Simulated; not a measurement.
# BiAs (model structure): what the settings do to the optical spectrum

How far do the settings move the optical read-outs of BiAs (model structure)? The cell was made here by substitution or stacking, whether or not such a phase is known.

Program: an electronic-structure code. Level of theory: DFT, PBE, plane-wave PAW, default files, scalar-relativistic, independent-particle optical response without local fields. Results are calculated unless marked as measured.

### Step 1. Starting point

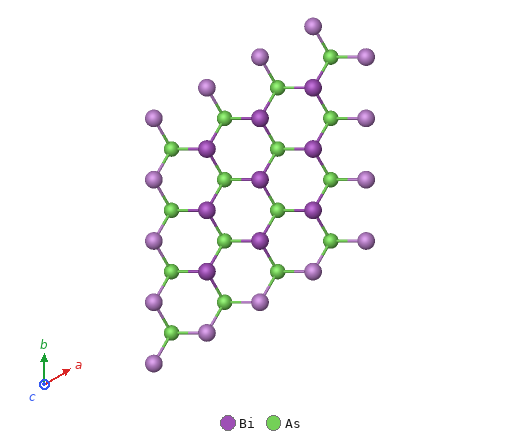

Start, viewed from above; bismuth purple, arsenic green. 3×3×1 cells are drawn. Some periodic images of atoms are drawn too.

The cell holds 2 atoms: 1 Bi and 1 As. Cell: a = 4.193 Å, b = 4.193 Å, c = 26.672 Å, α = 90.0°, β = 90.0°, γ = 60.0°. All Sb replaced by Bi in a single layer of SbAs. Vacuum lies along c. The height across the vacuum is the one that the program set for its solve, not the one typed.

### Step 2. Relaxation

Spectra hang on bond lengths, so the cell is first brought to its minimum.

This step: DFT, PBE, plane-wave PAW, default files, scalar-relativistic, relaxation.

input.yaml reads:

```yaml
crystal:
  lattice:
    - [4.19306378, 0.0, 0.0]
    - [2.09653189, 3.63129976, 0.0]
    - [0.0, 0.0, 17.39222307]
  atoms:
    - { symbol: Bi, position: [0.66666667, 0.66666667, 0.54128088] }
    - { symbol: As, position: [0.0, 0.0, 0.45871912] }
  periodic: [true, true, false]
kpoints:
  mp_grid: { grid: [7, 7, 1] }
scf:
  occupations: { method: fermi_dirac, width: 0.05 }
hamiltonian:
  xc: pbe
  pseudopotentials: { kind: paw }
output:
  forces: true
  stress: true
relax:
  f_tol: 0.02
  max_steps: 50
  cell: {}
```

The run is started by

```
$ dft run input.yaml --threads 4 --pin off --max-ram 8192MiB --backend cpu --events-out ev --progress --plain --runs-dir out
```

Numbers of over 12 decimals in the logs are rounded to 6 here.

Output:

```text
[...]
--- Relaxed structure (6 steps of the walk, 5 accepted, 1 SCFs on fresh bases) ---
  F+E_penalty+E_count = -17252.48562202 eV   max|allowed force component| = 1.501e-3 eV/Å   (the final SCF, on the basis selected at the relaxed cell)
  cell:  # Å, volume = 369.7670 Å³
    - [4.001032, -1.421318870754934e-17, 0]
    - [2.000516, 3.464996, 0]
    - [0, 0, 26.671865]
  atoms:
    - { symbol: Bi, position: [0.666667, 0.666667, 0.355057] }
    - { symbol: As, position: [0, 1.6961740676972686e-17, 0.297024] }
[key lines of the parts left out:]
SCF converged after 7 iterations
Free energy (F): -17252.485622 eV
Fermi energy:    -4.261103 eV
P = ½ c Tr σ = 0.0047 N/m
```

Run time: 13 s. Hardware: 4 threads of AMD EPYC 9R14 (Zen 4), shared host; peak memory 0.78 GiB.

With the open boundary the program solves in a cell lengthened to 26.7 Å along the normal; volumes below are of that cell.

The steps of the relaxation:

```csv
step,energy less that of the first step (eV),largest force component (eV/Å),volume (Å³)
1,0.0000,0.3752,406.11
2,0.0162,1.2175,382.03
3,-0.0487,0.0798,394.31
4,-0.0727,0.1319,383.73
5,-0.0862,0.0452,368.50
6,-0.0864,0.0013,369.77
7*,-0.0855,0.0015,369.77
```

Relaxation steps marked * repeat the geometry before them on a plane-wave basis chosen anew for their cell, so energy and pressure can jump there. Relaxation step 2 was tried and not accepted.

Forces are held to the 6 operations that the run works with; a distortion that breaks them can't arise in this run.

```csv
cell as run,before,after,change
a (Å),4.193,4.001,-4.6 %
b (Å),4.193,4.001,-4.6 %
```

The atoms that moved most (Å, along periodic axes as changes of fractional coordinates times the final cell, across vacuum about the mean position):

```csv
atom,dx,dy,dz,length
Bi1,0.000,0.000,0.056,0.056
As2,0.000,0.000,-0.056,0.056
```

Final coordinates:

```cif
data_structure
_symmetry_space_group_name_H-M 'P 1'
_symmetry_Int_Tables_number 1
_cell_length_a 4.0010
_cell_length_b 4.0010
_cell_length_c 26.6719
_cell_angle_alpha 90.000
_cell_angle_beta 90.000
_cell_angle_gamma 60.000
_cell_volume 369.77
loop_
_atom_site_label
_atom_site_type_symbol
_atom_site_fract_x
_atom_site_fract_y
_atom_site_fract_z
_atom_site_occupancy
Bi1 Bi 0.66667 0.66667 0.35506 1
As2 As 0.00000 0.00000 0.29702 1
```

The relaxation ends with a largest force component of 0.0015 eV/Å.

### Step 3. Spectrum

The spectrum is a sum over vertical transitions between filled and empty bands at the fixed density, so many empty bands are needed.

This step: DFT, PBE, plane-wave PAW, default files, scalar-relativistic, independent-particle optical response without local fields.

input.yaml reads:

```yaml
crystal:
  lattice:
    - [4.0010322498, 0.0, 0.0]
    - [2.0005161249, 3.4649955697, 0.0]
    - [0.0, 0.0, 26.6718650939]
  atoms:
    - { symbol: Bi, position: [0.6666666667, 0.6666666667, 0.3550571672] }
    - { symbol: As, position: [0.0, 0.0, 0.2970240805] }
  periodic: [true, true, false]
kpoints:
  mp_grid: { grid: [8, 8, 1] }
scf:
  occupations: { method: fixed }
hamiltonian:
  xc: pbe
  pseudopotentials: { kind: paw }
output:
  optics:
    e_range: [0, 10]
    de: 0.05
    sigma: 0.1
    nscf_kmesh: { grid: [15, 15, 1] }
    bands: { spectra_wanted_up_to: 10 }
```

Output:

```text
[...]
Crystal: 2 atoms, lattice volume = 369.767 Å³
Basis set: ecut = 420 eV, 7289 PW (Γ)
Bands: 19, of which v1, the nominal top of the filled ones, is band 15 counted from 1 (14 counted from 0)
[...]
k-points: 10 of 64 (time reversal used)
[...]
SCF 1 converged in 11 iterations: F = -17252.490427 eV  dr2 = 4.42e-12
[...]
SCF converged after 11 iterations
Free energy (F): -17252.490427 eV
[...]
Fermi energy:    -4.820724 eV
[...]
(head of the table of spectra)
# eps_inf(xx yy zz) = 4.108173 4.108173 2.202911
# eps_inf_bands = all
# eps_inf_summed_bands(xx yy zz) = 4.083196 4.083196 2.177949
# eps_inf_completed(xx yy zz) = 4.108173 4.108173 2.202911
# k_sum = mesh_cells
# eps2_relative_error = 0.0007
# eps_inf_relative_error = 0.0038
# f_sum_n_eff(xx yy zz) = 12.534016 12.534016 12.553007 of n_electrons = 30.000000
# f_sum_n_eff_momentum_only(xx yy zz) = 9.920065 9.920065 9.882297
# n_bands = 48
# n_bands_set_by = photon_energy
# valid_up_to_ev = 15.118029
# evaluated_top_ev = 52.400000
# all_electron_strengths = true
# band_completion = completed
# lanczos_steps = 8
# wanted_up_to_ev = 10.000000
# change_inside_cells = 0.0006 (estimated)
```

The job ended after 21 s (4 threads; peak memory 1.3 GiB).

This step gave:

```
static polarisability along x                         : 6.597 Å
onset (0.5 % absorbance, or the direct gap if higher) : 1.076 eV
strongest absorbance peak                             : 2.322 eV
peak absorbance                                       : 18.88 %
least direct gap on the mesh                          : 1.076 eV
bands summed                                          : 48
spectra valid up to                                   : 15.12 eV
program's estimate of the k-sum error in Im epsilon   : 0.07 %
electrons in the f-sum                                : 12.53
```

The absorbance of the free sheet, E ∥ x or y has structure finer than the step of the table below, so its rows give means over 0.5 eV, whole bins alone (the curve runs from 0 to 10 eV). Peaks (eV: height): 2.30: 18.7, 3.40: 18.1, 4.20: 15.0, 7.15: 5.33.

Absorbance of the free sheet, E ∥ x or y against photon energy; means over each step:

```csv
photon energy (eV),"absorbance of the free sheet, E ∥ x or y (%)"
0.5,0
1.0,0.960
1.5,2.65
2.0,7.53
2.5,15.3
3.0,12.8
3.5,16.1
4.0,12.4
4.5,11.8
5.0,8.88
5.5,4.62
6.0,3.20
6.5,2.22
7.0,3.91
7.5,4.42
8.0,4.12
8.5,2.82
9.0,3.20
9.5,3.75
```

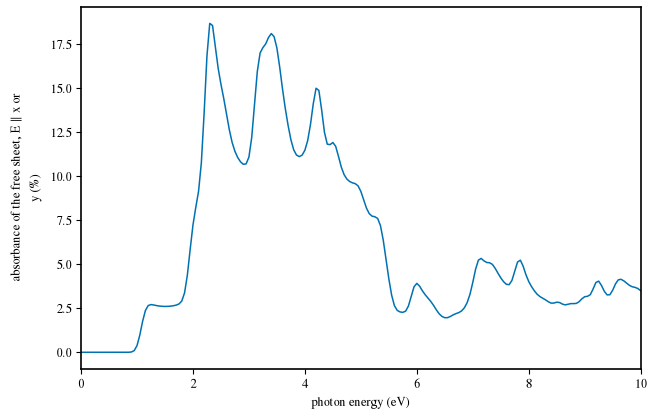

Absorbance of the free sheet, E ∥ x or y, plotted against photon energy.

### Step 4. Line width, 0.03 eV

The broadening is typed; it stands in for lifetimes and for the finite mesh, and it sets peak heights.

input.yaml, as its differences from that of step 3:

```diff
@@ -20,3 +20,3 @@
     de: 0.05
-    sigma: 0.1
+    sigma: 0.03
     nscf_kmesh: { grid: [15, 15, 1] }
```

Output:

```text
[...]
Crystal: 2 atoms, lattice volume = 369.767 Å³
Basis set: ecut = 420 eV, 7289 PW (Γ)
Bands: 19, of which v1, the nominal top of the filled ones, is band 15 counted from 1 (14 counted from 0)
[...]
k-points: 10 of 64 (time reversal used)
[...]
SCF 1 converged in 11 iterations: F = -17252.490427 eV  dr2 = 4.42e-12
[...]
SCF converged after 11 iterations
Free energy (F): -17252.490427 eV
[...]
Fermi energy:    -4.820724 eV
[...]
(head of the table of spectra)
# eps_inf(xx yy zz) = 4.105404 4.105404 2.202649
# eps_inf_bands = all
# eps_inf_summed_bands(xx yy zz) = 4.079651 4.079651 2.176840
# eps_inf_completed(xx yy zz) = 4.105404 4.105404 2.202649
# k_sum = mesh_cells
# eps2_relative_error = 0.0013
# eps_inf_relative_error = 0.0039
# f_sum_n_eff(xx yy zz) = 12.371088 12.371088 12.387950 of n_electrons = 30.000000
# f_sum_n_eff_momentum_only(xx yy zz) = 9.848650 9.848650 9.810504
# n_bands = 46
# n_bands_set_by = photon_energy
# valid_up_to_ev = 14.797591
# evaluated_top_ev = 51.750000
# all_electron_strengths = true
# band_completion = completed
# lanczos_steps = 8
# wanted_up_to_ev = 10.000000
# change_inside_cells = 0.0007 (estimated)
```

Run time: 21 s. Hardware: 4 threads; peak memory 1.3 GiB; 81 s of CPU time.

This step gave:

| Property | Result |
| --- | --- |
| static polarisability along x | 6.591 Å |
| strongest absorbance peak | 2.295 eV |
| peak absorbance | 21.90 % |
| bands summed | 46 |
| spectra valid up to | 14.80 eV |
| program's estimate of the k-sum error in Im epsilon | 0.13 % |
| electrons in the f-sum | 12.37 |

The absorbance of the free sheet has structure finer than the step of the table below, so its rows give means over 0.5 eV, whole bins alone (the curve runs from 0 to 10 eV). Peaks (eV: height): base run 2.30: 18.7, 3.40: 18.1, 4.20: 15.0, 7.15: 5.33; line width, 0.03 eV 2.30: 21.9, 3.40: 18.7, 4.25: 16.8, 7.10: 6.22.

The runs together. The absorbance of the free sheet by photon energy; means over each step:

```csv
photon energy (eV),base run (%),"line width, 0.03 eV (%)"
0.5,0,0
1.0,0.960,0.979
1.5,2.65,2.63
2.0,7.53,7.14
2.5,15.3,15.6
3.0,12.8,12.7
3.5,16.1,16.1
4.0,12.4,12.4
4.5,11.8,11.6
5.0,8.88,8.85
5.5,4.62,4.61
6.0,3.20,3.20
6.5,2.22,2.19
7.0,3.91,3.91
7.5,4.42,4.35
8.0,4.12,4.20
8.5,2.82,2.81
9.0,3.20,3.23
9.5,3.75,3.73
```

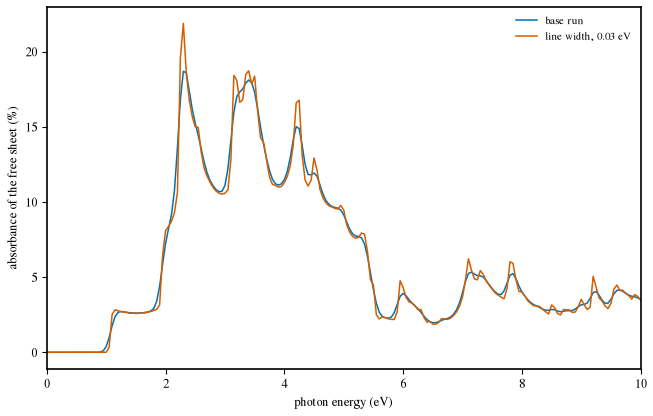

Absorbance of the free sheet, plotted against photon energy.

The static polarisability hardly moves (6.597 to 6.591 Å), the least direct gap stays at 1.08 eV, the onset stays at 1.08 eV and the strongest peak goes from 2.32 to 2.30 eV, at about the same cost.

### Step 5. Sum at the mesh points, 13×13×1

How good is the plain sum over mesh points?

input.yaml, as its differences from that of step 4:

```diff
@@ -20,4 +20,5 @@
     de: 0.05
-    sigma: 0.03
-    nscf_kmesh: { grid: [15, 15, 1] }
+    sigma: 0.1
+    nscf_kmesh: { grid: [13, 13, 1] }
+    kdotp_interpolation: "off"
     bands: { spectra_wanted_up_to: 10 }
```

Output:

```text
[...]
Crystal: 2 atoms, lattice volume = 369.767 Å³
Basis set: ecut = 420 eV, 7289 PW (Γ)
Bands: 19, of which v1, the nominal top of the filled ones, is band 15 counted from 1 (14 counted from 0)
[...]
k-points: 10 of 64 (time reversal used)
[...]
SCF 1 converged in 11 iterations: F = -17252.490427 eV  dr2 = 4.42e-12
[...]
SCF converged after 11 iterations
Free energy (F): -17252.490427 eV
[...]
Fermi energy:    -4.820724 eV
[...]
(head of the table of spectra)
# eps_inf(xx yy zz) = 4.325615 4.325615 2.203055
# eps_inf_bands = all
# eps_inf_summed_bands(xx yy zz) = 4.300614 4.300614 2.178011
# eps_inf_completed(xx yy zz) = 4.325615 4.325615 2.203055
# k_sum = mesh_points (output.optics.kdotp_interpolation: off)
# eps_inf_relative_error = 0.0768
# f_sum_n_eff(xx yy zz) = 12.572144 12.572144 12.541746 of n_electrons = 30.000000
# f_sum_n_eff_momentum_only(xx yy zz) = 9.963003 9.963003 9.876966
# n_bands = 48
# n_bands_set_by = photon_energy
# valid_up_to_ev = 15.361373
# evaluated_top_ev = 52.250000
# all_electron_strengths = true
# band_completion = completed
# lanczos_steps = 8
# wanted_up_to_ev = 10.000000
```

Elapsed: 11 s, on 4 threads; peak memory 0.9 GiB; 39 s of CPU time.

This step gave:

```
static polarisability along x : 7.059 Å
bands summed                  : 48
spectra valid up to           : 15.36 eV
electrons in the f-sum        : 12.57
```

The sum runs over mesh points 0.14 Å⁻¹ apart with no interpolation, so peaks are partly noise of the mesh and static values carry its error.

The absorbance of the free sheet has structure finer than the step of the table below, so its rows give means over 0.5 eV, whole bins alone (the curve runs from 0 to 10 eV). Peaks (eV: height): base run 2.30: 18.7, 3.40: 18.1, 4.20: 15.0, 7.15: 5.33; sum at the mesh points, 13×13×1 1.10: 6.45, 1.75: 10.1, 2.25: 22.5, 2.85: 18.0, 3.20: 19.8, 4.20: 14.1, 4.95: 12.3.

The runs together. Absorbance of the free sheet against photon energy; means over each step:

```csv
photon energy (eV),base run (%),"sum at the mesh points, 13×13×1 (%)"
0.5,0,0
1.0,0.960,2.38
1.5,2.65,1.59
2.0,7.53,7.85
2.5,15.3,13.1
3.0,12.8,15.0
3.5,16.1,15.4
4.0,12.4,12.4
4.5,11.8,11.7
5.0,8.88,9.21
5.5,4.62,4.07
6.0,3.20,3.36
6.5,2.22,2.29
7.0,3.91,3.74
7.5,4.42,4.76
8.0,4.12,4.01
8.5,2.82,2.76
9.0,3.20,3.30
9.5,3.75,3.76
```

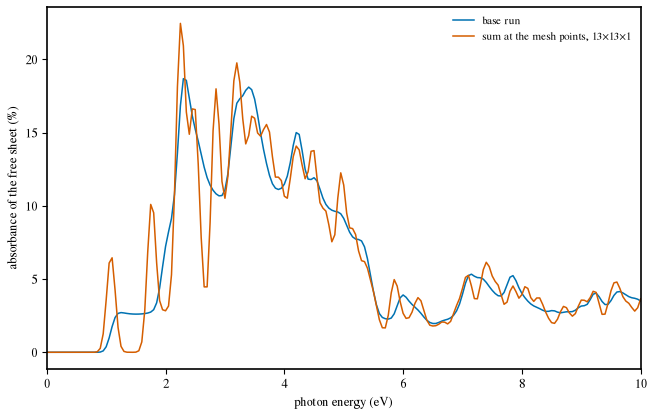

Absorbance of the free sheet, plotted against photon energy.

The static polarisability goes from 6.60 to 7.06 Å and the least direct gap stays at 1.08 eV, in 50 % of the base run's time.

### Step 6. The ladder

Times are for 4 threads of AMD EPYC 9R14 (Zen 4), shared host. The runs compared:

```csv
no.,run,static polarisability along x (Å),least direct gap on the mesh (eV),time,memory (GiB)
1,spectrum,6.597,1.076,21 s,1.3
2,"line width, 0.03 eV",6.591,1.076,21 s,1.3
3,"sum at the mesh points, 13×13×1 (k not converged)",7.059,1.076,11 s,0.90
```

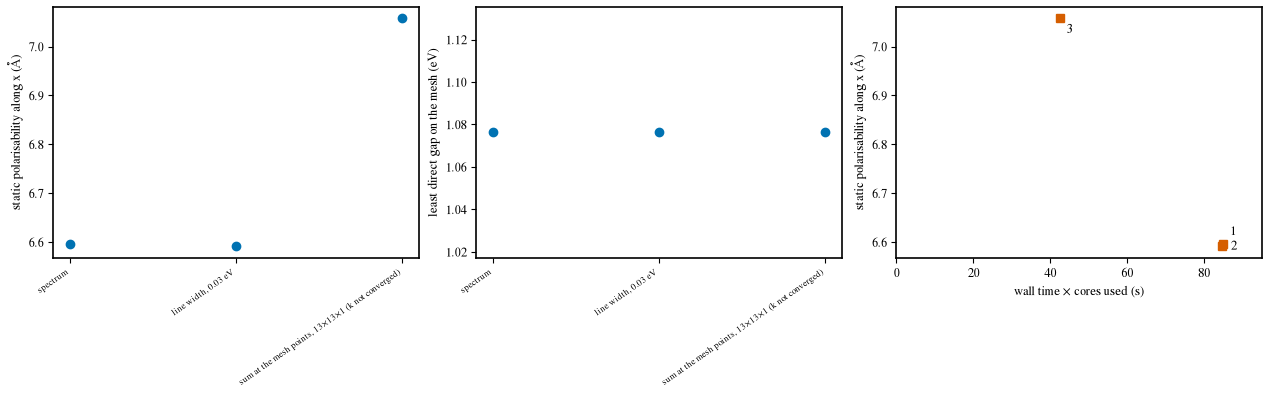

The series as plots; the last panel sets the first result against cost, with the runs numbered as in the table.

### Step 7. Outcome

| Quantity | Value |
| --- | --- |
| static polarisability along x | 6.60 Å |
| onset (0.5 % absorbance, or the direct gap if higher) | 1.08 eV |
| strongest absorbance peak | 2.32 eV |
| peak absorbance | 18.9 % |

What this shows: The static polarisability moves most in “sum at the mesh points, 13×13×1” (+7 %). It changes by under 1 % in “line width, 0.03 eV”. Lines 0.1 eV wide carry a tail of absorption under the direct gap, past the threshold already at 1.01 eV. Across the runs of step 6 the static polarisability along x runs from 6.59 Å (line width, 0.03 eV) to 7.06 Å (sum at the mesh points, 13×13×1 (k not converged)), while the wall time spans a factor of 2.0. Excitons and phonon-assisted transitions are missing, and so are local fields; PBE gaps are as a rule too small, which pulls the onset down and the polarisability up, while the missing spin-orbit coupling works the other way with such heavy atoms. In the base run ε includes the program's bounded estimate of what the bands above those summed add. Spin-orbit coupling is left out although heavy atoms are present. In the base run the cell is 26.7 Å high, and the in-plane polarisability is (ε − 1) times that height over 4π; a run in another cell uses its own height.

[Logs are printed without paths, hosts, clocks, repeated set-up lines and the standing remarks that a program may print on its own settings, such as how far it seeks lower states.]

[Hosts, paths, dates, database ids (printed as entryN), source tags and the programs' standing remarks are cut or masked in the printed files.]
